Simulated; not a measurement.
# Bond lengths in Mg₀.₅₃₁Zn₀.₄₆₉O

A rock-salt alloy, Mg₀.₅₃₁Zn₀.₄₆₉O, in a cell of 64 atoms. Computed with PBE (a plane-wave cutoff of 420 eV and 2 × 2 × 2 k-points). The mixed sites were filled at random, and cell and atoms were relaxed.

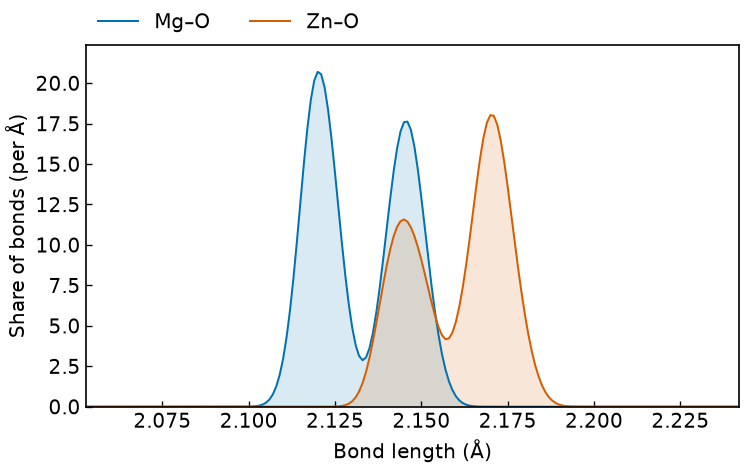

Mg–O bonds average 2.132 Å and Zn–O bonds 2.160 Å. The mean over all bonds is 2.146 Å. The curves are smoothed by 0.004 Å.

Measured cost: 2.8 min on 8 threads of Intel Xeon at 2.70GHz, shared host (cell relaxation, PBE, Mg17Zn15O32, 64 atoms, k-mesh 2×2×2, cutoff 420 eV).
